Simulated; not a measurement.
**Run report: In2Ag, single-point calculation**

- system: In2Ag (I4/mcm, 6 atoms in the cell)
- method: DFT PBEsol, scalar-relativistic, plane waves, PAW, no spin polarisation

The structure derives from an entry of the Crystallography Open Database. Figures and captions count atoms from 1; the log counts them from 0 in places.

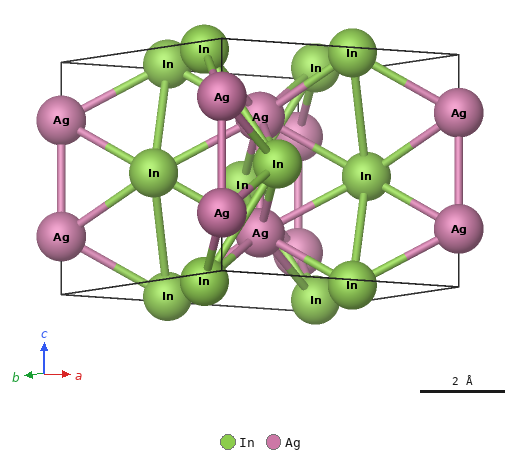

Figure 1. The structure as given in the input (ball-and-stick view of the cell 2 times as large as that of the calculation, set on its symmetry axes, seen at an oblique angle). An atom can appear more than once, as a periodic image.

The input
```yaml
crystal:
  lattice:
    - [-3.4345, 3.4345, 2.802]
    - [3.4345, -3.4345, 2.802]
    - [3.4345, 3.4345, -2.802]
  atoms:
    - { symbol: In, position: [0.158, 0.658, 0.816] }
    - { symbol: In, position: [0.658, 0.842, 0.5] }
    - { symbol: In, position: [0.842, 0.342, 0.184] }
    - { symbol: In, position: [0.342, 0.158, 0.5] }
    - { symbol: Ag, position: [0.75, 0.75, 0.0] }
    - { symbol: Ag, position: [0.25, 0.25, 0.0] }
basis:
  ecutwfc: 420
kpoints:
  mp_grid: { grid: [4, 4, 4] }
hamiltonian:
  xc: pbesol
scf:
  occupations: { method: gaussian, width: 0.1 }
output:
  forces: true
  stress: true
  eigenvalues: true
```

Run on 1 thread of Arm Neoverse V2, 24 GiB of memory available, shared host.

Launched with:
```bash
dft run input.yaml --threads 1 --pin off --max-ram 2560MiB --backend cpu --events-out ev --progress --plain --runs-dir out
```

The program's output
```
Engine: dft, aarch64-unknown-linux-gnu
Pseudopotentials: kind: paw
Pseudopotential: In, paw, valence charge 13, recommended cutoff 420 eV (normal), In.paw
Pseudopotential: Ag, paw, valence charge 19, recommended cutoff 420 eV (normal), Ag.paw
Functional definition: PBEsol
  exchange = pbesol_x
  correlation = pbesol_c
Crystal: 6 atoms, lattice volume = 132.207 Å³
Basis set: ecut = 420 eV, 2605 PW (Γ), exchange–correlation on 80×80×80 points (8 copies of the dense FFT grid, shifted against one another)
Bands: 54, of which v1, the nominal top of the filled ones, is band 45 counted from 1 (44 counted from 0)
Symmetry: 16 space group operations
Space group: I4/mcm (ITA 140), of the structure as read, at distance tolerance 5.1e-5 Å
k-points: 13 of 64
Non-local potential: In, projectors of the file, l = 0: 2, l = 1: 2, l = 2: 2, l = 3: 2
Non-local potential: Ag, projectors of the file, l = 0: 3, l = 1: 2, l = 2: 2, l = 3: 1
PAW form: soft (Blöchl's): semilocal exchange-correlation on the pseudo side does not see the compensation charge
PAW frozen core: In, regenerated for the run's functional, and the local potential with it (the file was generated under x = pbe(κ = 0.804, μ = 0.2195149727645171), c = pbe(β = 0.06672455060314922))
PAW frozen core: Ag, regenerated for the run's functional, and the local potential with it (the file was generated under x = pbe(κ = 0.804, μ = 0.2195149727645171), c = pbe(β = 0.06672455060314922))
PAW one-centre angular grid: In, 590 points (default); XC on 64 Gauss nodes
PAW one-centre angular grid: Ag, 590 points (default); XC on 64 Gauss nodes
Initial density: superposition of atomic densities (neutral atoms: chi_scale 0, normalization atom), corrected by the library's trained network
Initial wavefunctions: pseudopotential atomic-orbital guess
Functional: x = pbesol(κ = 0.804, μ = 0.12345679012345678), c = pbesol(β = 0.046)
SCF iter   1: F=—  HF=-37146.192797 eV  |F-HF|=—  |Δ(HF+E_count)|=         —  Δρ=5.98e-3  dr2=4.13e-2  ethr=1.77e-3  ⟨swp⟩=6.8  Hψ=2622  notcnv=0  defer=3
preconditioner: auto → Kerker (q_TF=auto, 2.559 Å⁻¹)  [metal: Δε(μ)=0.006 eV  Ē_g=13.431 eV  σ=0.100 eV  W_gap=0.03  n_scr=34 (ndim 8)  ℏωp=27.8 eV  f_vac=0.000  D(μ)=6.13/eV (n_scr^D=62)]
SCF iter   2: F=—  HF=-37146.180172 eV  |F-HF|=—  |Δ(HF+E_count)|=   1.26e-2  Δρ=1.81e-3  dr2=4.97e-3  ethr=4.59e-5  ⟨swp⟩=3.0  Hψ=1532  notcnv=0  defer=6
SCF iter   3: F=—  HF=-37146.178884 eV  |F-HF|=—  |Δ(HF+E_count)|=   1.29e-3  Δρ=7.98e-4  dr2=1.46e-3  ethr=5.53e-6  ⟨swp⟩=2.8  Hψ=1140  notcnv=0  defer=6
SCF iter   4: F=—  HF=-37146.178507 eV  |F-HF|=—  |Δ(HF+E_count)|=   3.77e-4  Δρ=2.25e-4  dr2=2.27e-4  ethr=1.62e-6  ⟨swp⟩=2.2  Hψ=881  notcnv=0  defer=6
SCF iter   5: F=—  HF=-37146.178453 eV  |F-HF|=—  |Δ(HF+E_count)|=   5.45e-5  Δρ=7.17e-5  dr2=9.79e-6  ethr=2.52e-7  ⟨swp⟩=2.0  Hψ=822  notcnv=0  defer=6
SCF iter   6: F=—  HF=-37146.178445 eV  |F-HF|=—  |Δ(HF+E_count)|=   8.25e-6  Δρ=1.57e-5  dr2=3.94e-7  ethr=1.09e-8  ⟨swp⟩=2.2  Hψ=957  notcnv=0  defer=6
SCF iter   7: F=-37146.178445 eV  HF=-37146.178445 eV  |F-HF|=3.51e-8  |Δ(HF+E_count)|=   1.01e-7  Δρ=5.69e-6  dr2=5.21e-8  ethr=1.11e-10  ⟨swp⟩=8.6  Hψ=2889  notcnv=0
SCF 1 converged in 7 iterations: F = -37146.178445 eV  dr2 = 5.21e-8
  greatest PAW one-centre occupation: 1.001 electrons in one spin orbital (limit 2), on the Ag atom at site 5 (counted from 0), in its partial waves of l = 0
SCF converged after 7 iterations
Free energy (F): -37146.178445 eV
Harris-Foulkes:  -37146.178445 eV  (|F-HF|=3.51e-8)
Internal energy: -37146.147795 eV  (E = F + TS)
E sigma→0 (E₀):  -37146.163120 eV
Entropy (-TS):   -0.030650 eV (-5.108 meV/atom)
Fermi energy:    12.622220 eV
--- Per-component energies (eV) ---
  E_band       = -640.184187
  E_kinetic    = 2024.441829
  E_local      = -9963.041228  (includes V_loc(G=0)·N_el)
  E_nonlocal   = 1633.842101
  E_hartree    = 4278.612571
  E_xc         = -1224.237438
  E_vxc        = -871.724877  (∫ρ·V_xc dr)
  E_paw        = -23997.253521  (= ΣΔE_a)
  E_vpaw       = -2020.903280  (= ΣTr[D̂ρ^β])
  E_aug_tail   = 0.000685  (compensation charges beyond the density's cutoff)
  E_ewald      = -9900.101883
  E_core_change = 1.589088  (= ΣΔE_core)
  E_smearing   = -0.030650  (= −TS)
  E_closure    = 0.000000  (closes the sum)
  Σ components = -37146.178445   (vs F -37146.178445, Δ=0.00e0)
--- Forces (eV/Å), atoms counted from 1 ---
  atom   1  In    -0.06745533    -0.06745533     0.00000000
  atom   2  In     0.06745533    -0.06745533    -0.00000000
  atom   3  In     0.06745533     0.06745533    -0.00000000
  atom   4  In    -0.06745533     0.06745533     0.00000000
  atom   5  Ag    -0.00000000     0.00000000    -0.00000000
  atom   6  Ag     0.00000000     0.00000000     0.00000000
  max |Σ_I F_I| component: 1.39e-17 eV/Å
--- Stress (GPa, compression-positive) ---
       -1.267530       0.000000       0.000000
        0.000000      -1.267530      -0.000000
        0.000000      -0.000000       1.517099
  P = ⅓ Tr σ = -0.3393 GPa (-3.393 kbar)
--- Band table (eV; the first three rows and the last of 13) ---
  k-point 0: bands = ["-79.9748", "-79.9659", "-43.5082", "-43.4778", "-43.4778", "-43.4668", "-43.4668", "-43.3860", "-1.9748", "-1.9246", "-1.9048", "-1.9048", "-1.8854", "-1.8635", "-1.8573", "-1.8128", "-1.8128", "-1.8014", "-1.7503", "-1.7503", "-1.7400", "-1.7206", "-1.6839", "-1.6839", "-1.6535", "-1.6535", "-1.6382", "-1.6256", "3.0800", "6.4011", "6.4127", "6.4304", "6.4304", "7.2900", "7.5099", "7.7550", "8.2869", "8.2869", "8.4943", "10.0861", "10.0861", "10.4904", "11.3357", "11.7614", "12.0427", "12.0427", "12.2586", "12.8946", "12.8946", "13.5483", "15.0331", "17.8231", "17.9459", "18.0919"]
  k-point 1: bands = ["-79.9748", "-79.9659", "-43.5082", "-43.4778", "-43.4778", "-43.4668", "-43.4668", "-43.3860", "-1.9890", "-1.9441", "-1.9250", "-1.8982", "-1.8799", "-1.8799", "-1.8297", "-1.8249", "-1.7957", "-1.7888", "-1.7819", "-1.7671", "-1.7296", "-1.6930", "-1.6900", "-1.6838", "-1.6669", "-1.6350", "-1.6222", "-1.6100", "3.5159", "6.1852", "6.3705", "6.4483", "6.5713", "7.2094", "7.5851", "7.6487", "8.0004", "8.2677", "8.2853", "8.3447", "10.1820", "10.4545", "11.0147", "11.1208", "11.7810", "12.1853", "13.6830", "14.2422", "14.5868", "15.1861", "15.7750", "15.9143", "16.0069", "20.1699"]
  k-point 2: bands = ["-79.9748", "-79.9659", "-43.5082", "-43.4779", "-43.4778", "-43.4668", "-43.4668", "-43.3860", "-1.9896", "-1.9576", "-1.9482", "-1.8961", "-1.8784", "-1.8746", "-1.8740", "-1.8122", "-1.8097", "-1.7812", "-1.7379", "-1.7313", "-1.7206", "-1.7200", "-1.7131", "-1.6984", "-1.6788", "-1.6178", "-1.5992", "-1.5891", "4.7715", "4.7844", "6.3144", "6.4550", "6.7479", "7.1281", "7.4391", "7.5177", "7.6731", "8.2426", "8.2440", "8.2977", "9.7004", "10.3420", "10.5982", "11.7872", "11.8828", "12.2767", "13.2219", "13.5549", "16.4925", "17.4414", "17.6498", "17.9096", "17.9575", "18.3103"]
  k-point 12: bands = ["-79.9748", "-79.9659", "-43.5083", "-43.4779", "-43.4779", "-43.4668", "-43.4668", "-43.3860", "-1.9877", "-1.9849", "-1.9713", "-1.8744", "-1.8629", "-1.8629", "-1.8299", "-1.8299", "-1.8164", "-1.8164", "-1.8148", "-1.7682", "-1.7616", "-1.7024", "-1.6897", "-1.6575", "-1.5979", "-1.5979", "-1.5950", "-1.5950", "5.7757", "6.1411", "6.3922", "6.3922", "6.7628", "6.7628", "7.4161", "7.4514", "7.5103", "7.7303", "7.7803", "8.0303", "8.2528", "8.2528", "8.6260", "10.5744", "14.5294", "15.1189", "16.1163", "16.1280", "16.1280", "16.2963", "16.2963", "17.9556", "19.0165", "19.0165"]
```

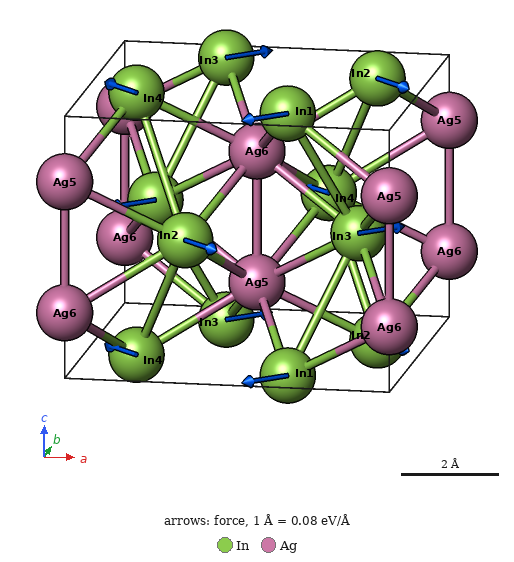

Figure 2. Forces on the atoms as blue arrows (ball-and-stick view of the cell 2 times as large as that of the calculation, set on its symmetry axes, seen slightly off an axis; atoms are numbered from 1 in the order of the input). The largest act on all 4 In atoms (0.10 eV/Å). The geometry is not a stationary point of this energy.

Results in brief

```tsv
quantity	value
outcome	converged
space group (tolerance 0.01 Å)	I4/mcm (140)
electrons treated	90
free energy	−37146.1784 eV
Fermi energy	12.622 eV
gap on the k-point mesh	none (metallic)
pressure	−0.34 GPa
largest force (length of the vector)	0.095 eV/Å
wall time	5.6 s
peak memory	0.41 GiB
```
